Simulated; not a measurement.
**In_Ga (+1) in a 80-atom cell of Ga2O3 (R-3c)**

How does the lattice of Ga2O3 (R-3c) respond to In_Ga at charge +1, and which states lie at the filling edge? The model is a cell of 80 host atoms with 1 Ga taken out and 1 In put in.

Program: an electronic-structure code. Level of theory: plane-wave PAW DFT, PBEsol; relaxation and single points of a defect supercell at fixed charge in a uniform background. Results are calculated unless marked as measured.

## Step 1: Set-up

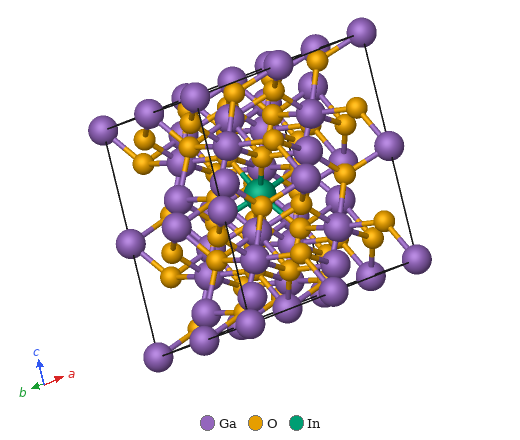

The starting structure, seen slightly off an axis (gallium purple, oxygen orange, indium teal). Bonds to atoms that aren't drawn are left out. Some periodic images of atoms are drawn too.

The cell holds 80 atoms: 31 Ga, 48 O and 1 In. Cell: a = 10.664 Å, b = 10.664 Å, c = 10.664 Å, α = 55.9°, β = 55.9°, γ = 55.9°. It derives from Ga2O3 (space group R-3c). Nearest the centre at fractional (0.572, 0.572, 0.572): In73 at 0.00 Å, O35 at 1.93 Å, O66 at 1.93 Å, O57 at 1.93 Å, O68 at 2.08 Å, O60 at 2.08 Å, O39 at 2.08 Å, Ga74 at 2.84 Å. The cell carries charge +1.

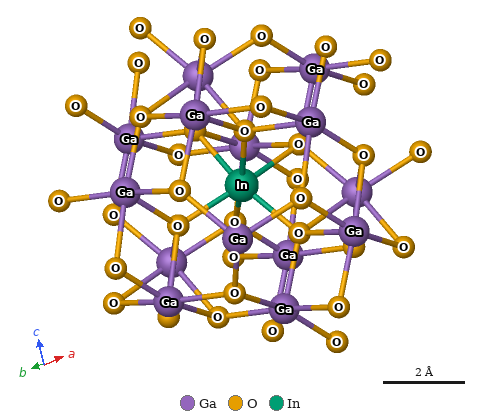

The atoms within 5 Å of the centre.

Coordinates:

```xyz
80
Lattice="5.0005 2.8870 8.9651 -5.0005 2.8870 8.9651 0.0000 -5.7741 8.9651" Properties=species:S:1:pos:R:3 pbc="T T T"
Ga    0.0000    0.0000   11.5073
Ga    0.0000    0.0000    8.6642
Ga    0.0000    0.0000    1.9403
Ga    0.0000    0.0000    4.7835
O     0.7571    1.5757    5.6032
O     0.9861   -1.4435    5.6032
O    -1.7432   -0.1322    5.6032
O    -0.7571   -1.5757    7.8445
O     1.7432    0.1322    7.8445
O    -0.9861    1.4435    7.8445
Ga    0.0000   -2.8870   15.9899
Ga    0.0000   -2.8870   13.1467
Ga    0.0000   -2.8870    6.4229
Ga    0.0000   -2.8870    9.2661
O     0.7571   -1.3113   10.0857
O     0.9861   -4.3306   10.0857
O    -1.7432   -3.0192   10.0857
O    -0.7571   -4.4628   12.3270
O     1.7432   -2.7548   12.3270
O    -0.9861   -1.4435   12.3270
Ga   -2.5002    1.4435   15.9899
Ga   -2.5002    1.4435   13.1467
Ga   -2.5002    1.4435    6.4229
Ga   -2.5002    1.4435    9.2661
O    -1.7432    3.0192   10.0857
O    -1.5142    0.0000   10.0857
O    -4.2434    1.3113   10.0857
O    -3.2573   -0.1322   12.3270
O    -0.7571    1.5757   12.3270
O    -3.4863    2.8870   12.3270
Ga   -2.5002   -1.4435   20.4724
Ga   -2.5002   -1.4435   17.6293
Ga   -2.5002   -1.4435   10.9054
Ga   -2.5002   -1.4435   13.7486
O    -1.7432    0.1322   14.5683
O    -1.5142   -2.8870   14.5683
O    -4.2434   -1.5757   14.5683
O    -3.2573   -3.0192   16.8096
O    -0.7571   -1.3113   16.8096
O    -3.4863    0.0000   16.8096
Ga    2.5002    1.4435   15.9899
Ga    2.5002    1.4435   13.1467
Ga    2.5002    1.4435    6.4229
Ga    2.5002    1.4435    9.2661
O     3.2573    3.0192   10.0857
O     3.4863    0.0000   10.0857
O     0.7571    1.3113   10.0857
O     1.7432   -0.1322   12.3270
O     4.2434    1.5757   12.3270
O     1.5142    2.8870   12.3270
Ga    2.5002   -1.4435   20.4724
Ga    2.5002   -1.4435   17.6293
Ga    2.5002   -1.4435   10.9054
Ga    2.5002   -1.4435   13.7486
O     3.2573    0.1322   14.5683
O     3.4863   -2.8870   14.5683
O     0.7571   -1.5757   14.5683
O     1.7432   -3.0192   16.8096
O     4.2434   -1.3113   16.8096
O     1.5142    0.0000   16.8096
Ga    0.0000    2.8870   20.4724
Ga    0.0000    2.8870   17.6293
Ga    0.0000    2.8870   10.9054
Ga    0.0000    2.8870   13.7486
O     0.7571    4.4628   14.5683
O     0.9861    1.4435   14.5683
O    -1.7432    2.7548   14.5683
O    -0.7571    1.3113   16.8096
O     1.7432    3.0192   16.8096
O    -0.9861    4.3306   16.8096
Ga    0.0000    0.0000   24.9550
Ga    0.0000    0.0000   22.1118
In    0.0000    0.0000   15.3880
Ga    0.0000    0.0000   18.2312
O     0.7571    1.5757   19.0508
O     0.9861   -1.4435   19.0508
O    -1.7432   -0.1322   19.0508
O    -0.7571   -1.5757   21.2921
O     1.7432    0.1322   21.2921
O    -0.9861    1.4435   21.2921
```

Known beforehand: the electronic dielectric constant, (4.48, 4.48, 4.35), and the static one, (13.06, 13.06, 18.86), from a response run on this crystal (DFPT, PBEsol) at that run's own cell.

The cell's shortest repeat is 10.0 Å.

The total moment is held at 1 μB.

## Step 2: Geometry, PBEsol

Random displacements of about 0.05 Å break the site symmetry at the start, so that the relaxation can reach a distorted minimum if there is one. Forces are taken at one point at (¼, ¼, ¼). The cell holds 1 electron fewer than the neutral one, with a uniform background that keeps it neutral on the whole. The electron count is odd, so at least one spin is unpaired; this run locks the moment at 1 μB.

A first try with fixed occupations did not converge (80 cycles in all, 2.7 min). This run has a Fermi–Dirac width of 0.01 eV.

File qp1_M1.relax_smeared/input.yaml:

```yaml
crystal:
  lattice:
    - [2.50024695, 1.44351827, 4.48255119]
    - [-2.50024695, 1.44351827, 4.48255119]
    - [0.0, -2.88703649, 4.48255121]
  atoms:
    - { symbol: Ga, position: [0.85571286, 0.85571286, 0.85571286] }
    - { symbol: Ga, position: [0.64428714, 0.64428714, 0.64428714] }
    - { symbol: Ga, position: [0.14428714, 0.14428714, 0.14428714] }
    - { symbol: Ga, position: [0.35571286, 0.35571286, 0.35571286] }
    - { symbol: O, position: [0.75, 0.44719662, 0.05280338] }
    - { symbol: O, position: [0.44719662, 0.05280338, 0.75] }
    - { symbol: O, position: [0.05280338, 0.75, 0.44719662] }
    - { symbol: O, position: [0.25, 0.55280338, 0.94719662] }
    - { symbol: O, position: [0.94719662, 0.25, 0.55280338] }
    - { symbol: O, position: [0.55280338, 0.94719662, 0.25] }
  supercell: [2, 2, 2]
  defects: [{ substitution: { at: 72, symbol: In } }]
total_charge: 1
basis:
  ecutwfc: 420
  xc_grid: 2
hamiltonian:
  xc: pbesol
kpoints:
  mp_grid: { grid: [1, 1, 1], shift: [0.25, 0.25, 0.25] }
magnetization:
  spin_polarized: true
  initial_magnetization: 1
  spin_locking: { lock_magnetization: hard }
scf:
  occupations: { method: fermi_dirac, width: 0.01 }
  max_iter: 80
output:
  forces: true
  charged_corrections:
    epsilon: [4.48, 4.48, 4.35]
    static_epsilon: [13.06, 13.06, 18.86]
relax:
  f_tol: 0.02
  max_steps: 80
  random_displacement: { amplitude: 0.05, seed: 1025 }
checkpoint:
  write: "../qp1_M1.relax_smeared.run"
  compress: false
  write_wavefunctions: true
  write_every: 100000
```

On the command line:

```bash
$ dft run input.yaml --threads 8 --pin off --max-ram 22609MiB --backend cpu --events-out ev --progress --plain --runs-dir out
```

Numbers of over 12 decimals in the logs are rounded to 6 here.

What it wrote:

```text
[... repeated set-up lines and file paths are left out, and long positions are rounded to six places ...]
Engine: dft, aarch64-unknown-linux-gnu
Pseudopotentials: kind: paw
Pseudopotential: Ga, paw, valence charge 13, recommended cutoff 420 eV (normal), Ga.paw
Pseudopotential: O, paw, valence charge 6, recommended cutoff 420 eV (normal), O.paw
Pseudopotential: In, paw, valence charge 13, recommended cutoff 420 eV (normal), In.paw
Functional definition: PBEsol
  exchange = pbesol_x
  correlation = pbesol_c
Crystal: 80 atoms, lattice volume = 776.554 Å³
Basis set: ecut = 420 eV, 15215 PW (Γ), exchange–correlation on 144×144×144 points (8 copies of the dense FFT grid, shifted against one another)
Bands: 432, of which v1, the nominal top of the filled ones, is band 352 counted from 1 (351 counted from 0)
Symmetry: 1 space group operations
k-points: 1
Non-local potential: Ga, projectors of the file, l = 0: 2, l = 1: 2, l = 2: 3, l = 3: 1
Non-local potential: O, projectors of the file, l = 0: 2, l = 1: 2, l = 2: 1
Non-local potential: In, projectors of the file, l = 0: 2, l = 1: 2, l = 2: 2, l = 3: 2
PAW form: soft (Blöchl's): semilocal exchange-correlation on the pseudo side does not see the compensation charge
PAW frozen core: Ga, regenerated for the run's functional, and the local potential with it (the file was generated under x = pbe(κ = 0.804, μ = 0.219515), c = pbe(β = 0.066725))
PAW frozen core: O, regenerated for the run's functional, and the local potential with it (the file was generated under x = pbe(κ = 0.804, μ = 0.219515), c = pbe(β = 0.066725))
PAW frozen core: In, regenerated for the run's functional, and the local potential with it (the file was generated under x = pbe(κ = 0.804, μ = 0.219515), c = pbe(β = 0.066725))
PAW one-centre angular grid: Ga, 590 points (default); XC on 64 Gauss nodes
PAW one-centre angular grid: O, 110 points (default); XC on 64 Gauss nodes
PAW one-centre angular grid: In, 590 points (default); XC on 64 Gauss nodes
Initial density: superposition of atomic densities (chi_scale 0.1, normalization cell, long waves kept (reshape's long-wave potential 0.11 eV rms))
Starting moments: Σ|m| = 1 μB on 80 of 80 sites
Initial wavefunctions: pseudopotential atomic-orbital guess
Functional: x = pbesol(κ = 0.804, μ = 0.123457), c = pbesol(β = 0.046)
SCF iter   1: F=—  HF=-148538.104664 eV  |F-HF|=—  |Δ(HF+E_count)|=         —  Δρ=5.74e-2 (↑5.55e-2 ↓5.74e-2)  dr2=4.39e1  dr2_m=9.97e-2  M=1.000 μB ∫|m|=1.032 μB  β_m=0.30  ethr=3.10e-3  ⟨swp⟩=6.0  Hψ=3114  notcnv=0
preconditioner: auto → Resta (q_TF=auto, 2.683 Å⁻¹)  ε∞=4.5  [insulator: Δε(μ)=0.051 eV  Ē_g=19.006 eV  σ=0.010 eV  W_gap=0.85  n_scr=276 (ndim 8)  ℏωp=35.3 eV  f_vac=0.000  D(μ)=14.63/eV (n_scr^D=70)  ε∞_Penn≈4.5]
spin=Collinear: Resta preconditioning applied to the charge; magnetization (m = ρ↑ − ρ↓) channel mixes plain (no charge-response kernel on spin).
SCF iter   2: F=—  HF=-148528.603178 eV  |F-HF|=—  |Δ(HF+E_count)|=    9.50e0  Δρ=3.82e-2 (↑3.67e-2 ↓3.82e-2)  dr2=1.93e1  dr2_m=8.34e-2  M=1.000 μB ∫|m|=1.054 μB  β_m=0.55  ethr=3.10e-3  ⟨swp⟩=3.0  Hψ=1350  notcnv=0  defer=148
SCF iter   3: F=—  HF=-148522.609478 eV  |F-HF|=—  |Δ(HF+E_count)|=    5.99e0  Δρ=2.72e-2 (↑1.25e-2 ↓2.72e-2)  dr2=1.16e1  dr2_m=6.56e-1  M=1.000 μB ∫|m|=1.171 μB  β_m=0.48  ethr=2.75e-3  ⟨swp⟩=4.0  Hψ=1350  notcnv=0  defer=148
SCF iter   4: F=—  HF=-148520.919153 eV  |F-HF|=—  |Δ(HF+E_count)|=    1.69e0  Δρ=1.05e-2 (↑4.63e-3 ↓1.05e-2)  dr2=1.68e0  dr2_m=1.28e-1  M=1.000 μB ∫|m|=1.137 μB  β_m=0.49  ethr=1.65e-3  ⟨swp⟩=2.0  Hψ=1007  notcnv=0  defer=148
SCF iter   5: F=—  HF=-148520.826773 eV  |F-HF|=—  |Δ(HF+E_count)|=   9.24e-2  Δρ=6.31e-3 (↑3.09e-3 ↓6.31e-3)  dr2=6.60e-1  dr2_m=3.81e-2  M=1.000 μB ∫|m|=1.125 μB  β_m=0.45  ethr=2.39e-4  ⟨swp⟩=3.0  Hψ=1184  notcnv=0  defer=148
SCF iter   6: F=—  HF=-148520.796398 eV  |F-HF|=—  |Δ(HF+E_count)|=   3.04e-2  Δρ=2.52e-3 (↑1.66e-3 ↓2.52e-3)  dr2=1.06e-1  dr2_m=7.13e-3  M=1.000 μB ∫|m|=1.105 μB  β_m=0.62  ethr=9.39e-5  ⟨swp⟩=4.0  Hψ=872  notcnv=0  defer=148
SCF iter   7: F=—  HF=-148520.842082 eV  |F-HF|=—  |Δ(HF+E_count)|=   4.57e-2  Δρ=3.09e-3 (↑1.30e-3 ↓3.09e-3)  dr2=1.30e-1  dr2_m=9.53e-3  M=1.000 μB ∫|m|=1.113 μB  β_m=0.55  ethr=1.50e-5  ⟨swp⟩=4.0  Hψ=1435  notcnv=0  defer=148
SCF iter   8: F=—  HF=-148520.839207 eV  |F-HF|=—  |Δ(HF+E_count)|=   2.88e-3  Δρ=1.80e-3 (↑4.71e-4 ↓1.80e-3)  dr2=4.25e-2  dr2_m=4.40e-3  M=1.000 μB ∫|m|=1.115 μB  β_m=0.48  ethr=1.50e-5  ⟨swp⟩=3.0  Hψ=1186  notcnv=0  defer=148
SCF iter   9: F=—  HF=-148520.836426 eV  |F-HF|=—  |Δ(HF+E_count)|=   2.78e-3  Δρ=8.15e-4 (↑2.71e-4 ↓8.15e-4)  dr2=7.52e-3  dr2_m=1.06e-3  M=1.000 μB ∫|m|=1.115 μB  β_m=0.51  ethr=6.05e-6  ⟨swp⟩=3.0  Hψ=877  notcnv=0  defer=148
SCF iter  10: F=—  HF=-148520.835839 eV  |F-HF|=—  |Δ(HF+E_count)|=   5.86e-4  Δρ=3.08e-4 (↑1.29e-4 ↓3.08e-4)  dr2=1.10e-3  dr2_m=1.69e-4  M=1.000 μB ∫|m|=1.115 μB  β_m=0.63  ethr=1.07e-6  ⟨swp⟩=1.5  Hψ=865  notcnv=0  defer=148
SCF iter  11: F=—  HF=-148520.836205 eV  |F-HF|=—  |Δ(HF+E_count)|=   3.65e-4  Δρ=1.98e-4 (↑9.47e-5 ↓1.98e-4)  dr2=6.68e-4  dr2_m=3.14e-5  M=1.000 μB ∫|m|=1.115 μB  β_m=0.54  ethr=1.57e-7  ⟨swp⟩=2.0  Hψ=1164  notcnv=0  defer=148
SCF iter  12: F=—  HF=-148520.836194 eV  |F-HF|=—  |Δ(HF+E_count)|=   1.05e-5  Δρ=7.16e-5 (↑3.19e-5 ↓7.16e-5)  dr2=7.66e-5  dr2_m=5.97e-6  M=1.000 μB ∫|m|=1.115 μB  β_m=0.54  ethr=9.50e-8  ⟨swp⟩=2.0  Hψ=1154  notcnv=0  defer=148
SCF iter  13: F=—  HF=-148520.836211 eV  |F-HF|=—  |Δ(HF+E_count)|=   1.67e-5  Δρ=3.32e-5 (↑1.86e-5 ↓3.32e-5)  dr2=1.83e-5  dr2_m=1.00e-6  M=1.000 μB ∫|m|=1.115 μB  β_m=0.53  ethr=1.09e-8  ⟨swp⟩=2.0  Hψ=1175  notcnv=0  defer=148
SCF iter  14: F=—  HF=-148520.836213 eV  |F-HF|=—  |Δ(HF+E_count)|=   2.75e-6  Δρ=3.30e-5 (↑8.55e-6 ↓3.30e-5)  dr2=1.32e-5  dr2_m=1.64e-6  M=1.000 μB ∫|m|=1.115 μB  β_m=0.49  ethr=1.42e-9  ⟨swp⟩=3.0  Hψ=1979  notcnv=0
SCF iter  15: F=—  HF=-148520.836213 eV  |F-HF|=—  |Δ(HF+E_count)|=  7.28e-10  Δρ=1.32e-5 (↑4.41e-6 ↓1.32e-5)  dr2=2.48e-6  dr2_m=2.28e-7  M=1.000 μB ∫|m|=1.115 μB  β_m=0.48  ethr=1.42e-9  ⟨swp⟩=2.5  Hψ=1667  notcnv=0
SCF iter  16: F=—  HF=-148520.836214 eV  |F-HF|=—  |Δ(HF+E_count)|=   4.83e-7  Δρ=2.04e-5 (↑3.34e-6 ↓2.04e-5)  dr2=5.15e-6  dr2_m=6.10e-7  M=1.000 μB ∫|m|=1.115 μB  β_m=0.35  ethr=3.53e-10  ⟨swp⟩=2.0  Hψ=1576  notcnv=0
SCF iter  17: F=-148520.836214 eV  HF=-148520.836214 eV  |F-HF|=1.34e-8  |Δ(HF+E_count)|=   2.70e-7  Δρ=4.45e-6 (↑2.23e-6 ↓4.45e-6)  dr2=2.57e-7  dr2_m=3.25e-8  M=1.000 μB ∫|m|=1.115 μB  ethr=3.53e-10  ⟨swp⟩=2.0  Hψ=1572  notcnv=0
[...]
SCF iter   6: F=—  HF=-148523.440100 eV  |F-HF|=—  |Δ(HF+E_count)|=   3.59e-6  Δρ=2.13e-5 (↑1.28e-5 ↓2.13e-5)  dr2=9.24e-6  dr2_m=3.58e-7  M=1.000 μB ∫|m|=1.123 μB  β_m=0.51  ethr=1.66e-9  ⟨swp⟩=2.0  Hψ=1416  notcnv=0  defer=148
SCF iter   7: F=—  HF=-148523.440099 eV  |F-HF|=—  |Δ(HF+E_count)|=   8.34e-7  Δρ=8.09e-6 (↑3.49e-6 ↓8.09e-6)  dr2=1.08e-6  dr2_m=8.39e-8  M=1.000 μB ∫|m|=1.123 μB  β_m=0.51  ethr=1.32e-9  ⟨swp⟩=2.0  Hψ=957  notcnv=0  defer=148
SCF iter   8: F=—  HF=-148523.440099 eV  |F-HF|=—  |Δ(HF+E_count)|=   2.70e-8  Δρ=1.16e-5 (↑2.17e-6 ↓1.16e-5)  dr2=1.62e-6  dr2_m=1.92e-7  M=1.000 μB ∫|m|=1.123 μB  β_m=0.42  ethr=1.54e-10  ⟨swp⟩=2.0  Hψ=973  notcnv=0  defer=148
iter 9 did not close the SCF: its close was put off for a magnetic moment that had not settled (scf_convergence_deferred on its scf_iter line)
SCF iter   9: F=-148523.440099 eV  HF=-148523.440099 eV  |F-HF|=2.71e-8  |Δ(HF+E_count)|=   6.57e-8  Δρ=2.12e-6 (↑1.28e-6 ↓2.12e-6)  dr2=9.55e-8  dr2_m=4.42e-9  M=1.000 μB ∫|m|=1.123 μB  β_m=0.46  ethr=1.42e-11  ⟨swp⟩=2.0  Hψ=2272  notcnv=0
iter 10 did not close the SCF: its close was put off for a magnetic moment that had not settled (scf_convergence_deferred on its scf_iter line)
SCF iter  10: F=-148523.440099 eV  HF=-148523.440099 eV  |F-HF|=4.31e-9  |Δ(HF+E_count)|=   9.55e-9  Δρ=1.19e-6 (↑7.79e-7 ↓1.19e-6)  dr2=3.30e-8  dr2_m=1.46e-9  M=1.000 μB ∫|m|=1.123 μB  β_m=0.51  ethr=1.36e-11  ⟨swp⟩=1.5  Hψ=2067  notcnv=0
iter 11 did not close the SCF: its close was put off for a magnetic moment that had not settled (scf_convergence_deferred on its scf_iter line)
SCF iter  11: F=-148523.440099 eV  HF=-148523.440099 eV  |F-HF|=7.51e-9  |Δ(HF+E_count)|=   1.13e-8  Δρ=8.73e-7 (↑3.10e-7 ↓8.73e-7)  dr2=1.10e-8  dr2_m=9.64e-10  M=1.000 μB ∫|m|=1.123 μB  β_m=0.47  ethr=4.69e-12  ⟨swp⟩=1.0  Hψ=2225  notcnv=0
iter 12 did not close the SCF: its close was put off for a magnetic moment that had not settled (scf_convergence_deferred on its scf_iter line)
SCF iter  12: F=-148523.440099 eV  HF=-148523.440099 eV  |F-HF|=6.26e-9  |Δ(HF+E_count)|=  1.75e-10  Δρ=8.32e-7 (↑2.06e-7 ↓8.32e-7)  dr2=8.20e-9  dr2_m=9.90e-10  M=1.000 μB ∫|m|=1.123 μB  β_m=0.41  ethr=1.56e-12  ⟨swp⟩=1.0  Hψ=1751  notcnv=0
SCF iter  13: F=-148523.440099 eV  HF=-148523.440099 eV  |F-HF|=6.69e-10  |Δ(HF+E_count)|=  2.33e-10  Δρ=3.05e-7 (↑1.25e-7 ↓3.05e-7)  dr2=1.29e-9  dr2_m=1.22e-10  M=1.000 μB ∫|m|=1.123 μB  ethr=1.17e-12  ⟨swp⟩=1.0  Hψ=1588  notcnv=0
SCF 5 converged in 13 iterations: F = -148523.440099 eV  dr2 = 1.29e-9
relax step   5: F+E_penalty+E_count = -148523.44009913 eV  Δ(F+E_penalty+E_count) = -1.639e-3 eV  max|allowed force component| = 5.920e-3 eV/Å  Δτ_max = 0.0053 Å  (13 SCF iters, accepted)
NSCF: frozen V_eff on 1 k-points
the band table was solved once a step of the walk had ended and its energy, with any forces and stress, was formed, with the checks that follow a solve (2978 applications of the Hamiltonian). They found nothing against the state; [...]
SCF converged after 13 iterations
Stability checked in part: among states of this total moment the steps that led to this state did not find it unstable. No probe was made; neither looks for a lower state of another moment (fixed_total_moment; see scf.lower_state_search)
Magnetization: 1.0000 μB (352.0000 up, 351.0000 down)
Absolute magnetization: 1.1226 μB (∫|ρ↑−ρ↓|, with the PAW one-centre terms)
Spin contamination: 0.0007 ħ² per cell (⟨S²⟩ above its minimum at these occupations)
Per-site moments (μB) at R_I (Å): [(2.2696947342200465e-5, 0.796960), (0.000305604, 0.793619), (-0.000158281, 0.793585), [... 77 left out ...]
Free energy (F): -148523.440099 eV
Harris-Foulkes:  -148523.440099 eV  (|F-HF|=6.69e-10)
Internal energy: -148523.430173 eV  (E = F + TS)
E sigma→0 (E₀):  -148523.435136 eV
Entropy (-TS):   -0.009927 eV (-0.124 meV/atom)
Fermi energy:    9.024353 (↑ 10.611401, ↓ 9.024345) eV
--- Per-component energies (eV) ---
  E_band       = 49.207135
  E_kinetic    = 12274.683689
  E_local      = -67404.426923  (includes V_loc(G=0)·N_el)
  E_nonlocal   = 16171.863210
  E_hartree    = 30328.218650
  E_xc         = -5780.716847
  E_vxc        = -6334.953767  (∫ρ·V_xc dr)
  E_paw        = -72157.397973  (= ΣΔE_a)
  E_vpaw       = -15314.512448  (= ΣTr[D̂ρ^β])
  E_aug_tail   = 0.115949  (compensation charges beyond the density's cutoff)
  E_ewald      = -61984.451962
  E_core_change = 28.682035  (= ΣΔE_core)
  E_smearing   = -0.009927  (= −TS)
  E_closure    = -0.000000  (closes the sum)
  E_deformation_potential = 18.691866  (in the stress; not in F)
  Σ components = -148523.440099   (vs F -148523.440099, Δ=0.00e0)
--- Forces (eV/Å), atoms counted from 1 ---
  atom   1  Ga    -0.00137279    -0.00216232    -0.00320588
  atom   2  Ga     0.00044425    -0.00148195    -0.00354433
  [... 8 atoms left out ...]
  atom  11  Ga     0.00102104    -0.00320850     0.00266919
  [... 9 atoms left out ...]
  atom  21  Ga    -0.00380548     0.00208485     0.00395692
  [... 13 atoms left out ...]
  atom  35  O     -0.00144431     0.00412314    -0.00174526
  [... 3 atoms left out ...]
  atom  39  O      0.00096760    -0.00105736    -0.00028136
  [... 17 atoms left out ...]
  atom  57  O     -0.00539654    -0.00088701    -0.00417050
  [... 2 atoms left out ...]
  atom  60  O     -0.00012703     0.00013296     0.00201074
  [... 5 atoms left out ...]
  atom  66  O      0.00255544    -0.00024269    -0.00117817
  [... 1 atom left out ...]
  atom  68  O     -0.00324549     0.00300528     0.00238711
  [... 4 atoms left out ...]
  atom  73  In     0.00057153    -0.00242907     0.00298415
  atom  74  Ga    -0.00137927    -0.00296147     0.00387204
  [... 6 atoms left out ...]
  max |Σ_I F_I| component: 2.75e-6 eV/Å
--- Charged-cell corrections in eV (Makov–Payne, q = +1.000 e, ε = [13.060, 13.060, 18.860]) ---
  F (periodic)     = -148523.440099  (uncorrected; the corrections below are reported, never added to it)
  E_corr1          = +0.153107  (monopole, q²α_M/2ε̄L, of the cell on which ε is isotropic)
  F Makov-Payne    = -148523.286992  (F + E_corr1; no measured alignment; for a localised charge, not one spread in a band: unchecked)
  no potential alignment in this run, which stands beside a crystal: run the host's input off dft write-host-input, and read the two finished runs by dft place-levels (neither reads a slab, a wire or a sheet, whose cell leaves a vacuum)
--- Band table (eV) ---
  k-point 0 ↑: bands = ["-9.7757", "-9.3110", "-9.0074", "-8.9924", [... 424 left out ...] "20.8049", "20.8587", "20.8964", "20.9029"]
  k-point 0 ↓: bands = ["-9.7505", "-9.2846", "-8.9676", "-8.9561", [... 424 left out ...] "20.8129", "20.8651", "20.9048", "20.9116"]
--- Relaxed structure (5 steps of the walk, 5 accepted, 0 SCFs on fresh bases) ---
  F+E_penalty+E_count = -148523.44009913 eV   max|allowed force component| = 5.920e-3 eV/Å
  atoms:
    - { symbol: Ga, position: [0.428594, 0.427902, 0.426627] }
    - { symbol: Ga, position: [0.323603, 0.322936, 0.321656] }
    [... 8 atoms left out ...]
    - { symbol: Ga, position: [0.426225, 0.424568, 0.934093] }
    [... 9 atoms left out ...]
    - { symbol: Ga, position: [0.425239, 0.935319, 0.424283] }
    [... 13 atoms left out ...]
    - { symbol: O, position: [0.359824, 0.737987, 0.523673] }
    [... 3 atoms left out ...]
    - { symbol: O, position: [0.473610, 0.623050, 0.785371] }
    [... 17 atoms left out ...]
    - { symbol: O, position: [0.525675, 0.359117, 0.736764] }
    [... 2 atoms left out ...]
    - { symbol: O, position: [0.787287, 0.472947, 0.621786] }
    [... 5 atoms left out ...]
    - { symbol: O, position: [0.738662, 0.524934, 0.357862] }
    [... 1 atom left out ...]
    - { symbol: O, position: [0.623686, 0.786568, 0.471728] }
    [... 4 atoms left out ...]
    - { symbol: In, position: [0.570890, 0.570203, 0.568936] }
    - { symbol: Ga, position: [0.680290, 0.679613, 0.678335] }
    [... 6 atoms left out ...]
```

Elapsed: 3.9 min, on 8 threads of Arm Neoverse V2, shared host; peak memory 4.1 GiB; 26 min of CPU time.

(Continued in part 2 of 2.)

[Logs are printed without paths, hosts, clocks, repeated set-up lines and the standing remarks that a program may print on its own settings, such as how far it seeks lower states.]

[Hosts, paths, dates, database ids (printed as entryN), source tags and the programs' standing remarks are cut or masked in the printed files.]

[A defect's name tells the site on which it was built; relaxed atoms can leave that site.]

[For some hosts the program warned that the k-mesh of the response run may be too coarse for force constants and the static dielectric constant; such warnings are not shown here.]
